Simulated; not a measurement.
**Ta in [Xe] 4f14 5d3 6s2: an all-electron calculation**

Wanted: eigenvalues, radial structure and energy terms of neutral tantalum.

Method: scalar-relativistic Kohn-Sham, exchange-only B88, spin-polarised, spherical densities, finite nucleus; open shells are filled with parallel spins first. Code: a radial shooting solver on a logarithmic mesh, Libxc functionals.

**What was measured.**

From NIST: ionisation energy of Ta 7.54957 eV.

The runs below are set against these values where they give the same quantity.

## Step 1: The system

- element: tantalum (Z = 73)
- charge: 0
- electrons: 73
- configuration: [Xe] 4f14 5d3 6s2
- nuclear rms radius: 5.3507 fm

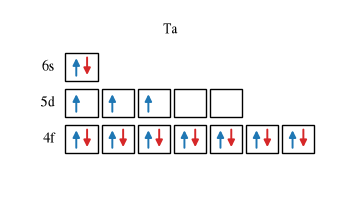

Outer shells as boxes.

In the logs a row gives level, spin channel, occupation and eigenvalue; Etot, Ekin, Encl (electron-nucleus), Eh (Hartree) and Exc are energies, all in hartree; err is the last residual, it the number of iterations.

## Step 2: Self-consistent calculation

The run's settings:

```text
Z 73
configuration [Xe] 4f14 5d3 6s2
relativity scalar-relativistic
functional b88,
spin polarised
nucleus finite rms 5.3507 fm
c 137.035999084
```

On the command line:

```bash
$ python run_ks.py task.json out
```

The same process makes all the runs of this session.

The log of the run:

```text
1s      1   1.0000       -2475.15986056
2s      1   1.0000        -425.25159815
2p      1   3.0000        -372.76086787
3s      1   1.0000         -97.37430769
3p      1   3.0000         -81.75604474
3d      1   5.0000         -63.50390661
4s      1   1.0000         -19.80730615
4p      1   3.0000         -14.68206390
4d      1   5.0000          -8.11599641
4f      1   7.0000          -0.86391576
5s      1   1.0000          -2.65713829
5p      1   3.0000          -1.43217963
5d      1   3.0000          -0.13156737
6s      1   1.0000          -0.19762779
1s      2   1.0000       -2475.16005828
2s      2   1.0000        -425.24798931
2p      2   3.0000        -372.75804949
3s      2   1.0000         -97.37384253
3p      2   3.0000         -81.75542491
3d      2   5.0000         -63.50196125
4s      2   1.0000         -19.80480394
4p      2   3.0000         -14.67971971
4d      2   5.0000          -8.11292713
4f      2   7.0000          -0.85426450
5s      2   1.0000          -2.61551709
5p      2   3.0000          -1.37341457
5d      2   0.0000          -0.05571972
6s      2   1.0000          -0.14074074
Etot -15599.355782702292
Ekin 17137.918710000748
Encl -38527.68283417077
Eh 6102.490393001827
Exc -312.0820515340938
err 7.635832951813501e-09
it 17
```

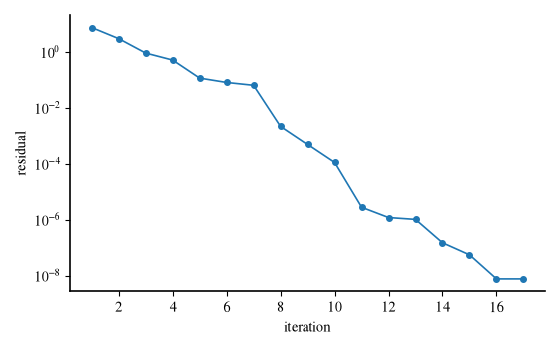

Residual of the self-consistent cycle.

## Step 3: Orbitals and density

From the orbitals of this run (lengths in bohr):

| level | occupation | energy (eV) | <r> | outermost maximum (interpolated) | 90 % within | nodes |
| --- | --- | --- | --- | --- | --- | --- |
| 1s down | 1 | -67353 | 0.01867 | 0.0117 | 0.0340 | 0 |
| 1s up | 1 | -67353 | 0.01867 | 0.0117 | 0.0340 | 0 |
| 2s up | 1 | -11571.7 | 0.07896 | 0.0669 | 0.122 | 1 |
| 2s down | 1 | -11571.6 | 0.07896 | 0.0669 | 0.122 | 1 |
| 2p up | 3 | -10143.3 | 0.07056 | 0.0548 | 0.115 | 0 |
| 2p down | 3 | -10143.3 | 0.07056 | 0.0548 | 0.115 | 0 |
| 3s up | 1 | -2649.7 | 0.2048 | 0.189 | 0.300 | 2 |
| 3s down | 1 | -2649.7 | 0.2048 | 0.189 | 0.300 | 2 |
| 3p up | 3 | -2224.7 | 0.2049 | 0.187 | 0.306 | 1 |
| 3p down | 3 | -2224.7 | 0.2049 | 0.187 | 0.306 | 1 |
| 3d up | 5 | -1728.0 | 0.1856 | 0.152 | 0.288 | 0 |
| 3d down | 5 | -1728.0 | 0.1856 | 0.152 | 0.288 | 0 |
| 4s up | 1 | -538.98 | 0.4588 | 0.429 | 0.659 | 3 |
| 4s down | 1 | -538.92 | 0.4588 | 0.429 | 0.659 | 3 |
| 4p up | 3 | -399.52 | 0.4877 | 0.449 | 0.709 | 2 |
| 4p down | 3 | -399.46 | 0.4877 | 0.449 | 0.709 | 2 |
| 4d up | 5 | -220.85 | 0.5232 | 0.461 | 0.785 | 1 |
| 4d down | 5 | -220.76 | 0.5230 | 0.461 | 0.785 | 1 |
| 5s up | 1 | -72.304 | 1.104 | 0.990 | 1.59 | 4 |
| 5s down | 1 | -71.172 | 1.097 | 0.986 | 1.58 | 4 |
| 5p up | 3 | -38.972 | 1.301 | 1.13 | 1.91 | 3 |
| 5p down | 3 | -37.373 | 1.289 | 1.12 | 1.89 | 3 |
| 4f up | 7 | -23.508 | 0.6426 | 0.441 | 1.08 | 0 |
| 4f down | 7 | -23.246 | 0.6373 | 0.441 | 1.07 | 0 |
| 6s up | 1 | -5.378 | 3.249 | 2.73 | 4.83 | 5 |
| 6s down | 1 | -3.830 | 3.558 | 2.88 | 5.40 | 5 |
| 5d up | 3 | -3.580 | 2.243 | 1.60 | 3.64 | 2 |
| 5d down | 0 | -1.516 | 2.491 | 1.58 | 4.28 | 2 |

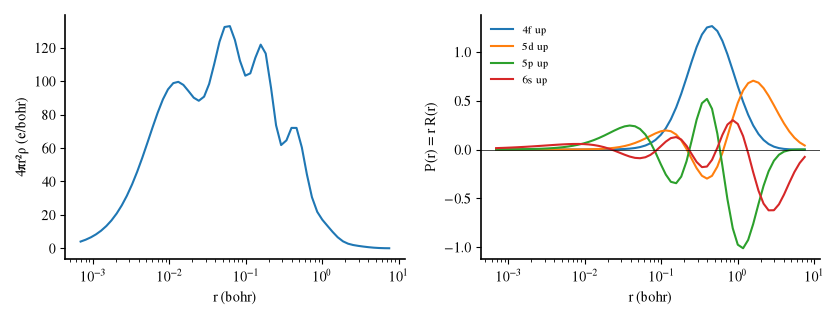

Radial density (left) and radial functions of outer levels (right).

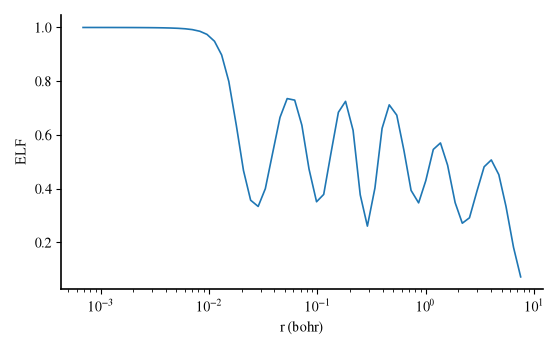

Electron localisation function against radius.

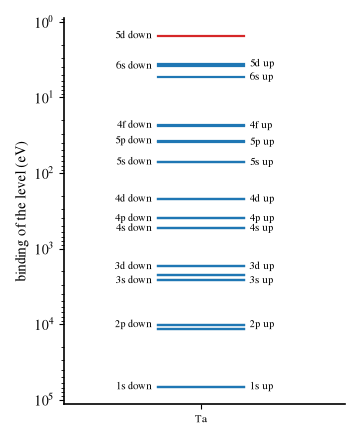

Level scheme on a logarithmic scale; filled levels blue, empty ones red.

Slater integrals of the outer shells (eV):

| integral | shells | value |
| --- | --- | --- |
| F0 | 5d, 5d | 11.133 |
| F2 | 5d, 5d | 5.494 |
| F4 | 5d, 5d | 3.532 |
| F0 | 5d, 6s | 8.647 |
| G2 | 5d, 6s | 2.791 |
| F0 | 5d, 4f | 14.917 |
| F2 | 5d, 4f | 3.076 |
| F4 | 5d, 4f | 1.405 |
| G1 | 5d, 4f | 1.249 |
| G3 | 5d, 4f | 1.030 |

X-ray form factor f at sin θ/λ (1/Å): 0.05: 71.74, 0.15: 65.16, 0.25: 58.08, 0.4: 48.40, 0.6: 38.17, 1: 25.02, 1.5: 17.20.

## Step 4: Summary of results

```
                        quantity                     value
                    total energy       -15599.3558 hartree
exchange-correlation share of it                    2.00 %
                            −T/E                    1.0986
          highest occupied level          5d up, -3.580 eV
    most extended occupied level  6s down, <r> = 3.56 bohr
 radius at density 0.001 e/bohr³                 4.92 bohr
    maxima of the radial density                         4
         ionisation energy, NIST           7.550 (exp.) eV
```

What this shows: 6 principal shells are occupied and 4 maxima appear in the radial density; where shells overlap, one shows as a shoulder or not at all. −T/E is 1.099: with relativity the kinetic term as defined here no longer equals −E. Minus the highest eigenvalue, 3.580 eV, is 47 % of the tabulated ionisation energy (7.550 eV); the potential of a semilocal functional falls off too fast, so its top eigenvalue is too shallow. Open shells are spherical and high-spin; term and fine-structure splittings are not resolved. Spin-orbit splitting is averaged out at the scalar-relativistic level.

Timing: the run behind this took 0.4 s (wall time) on one thread (processor not recorded).
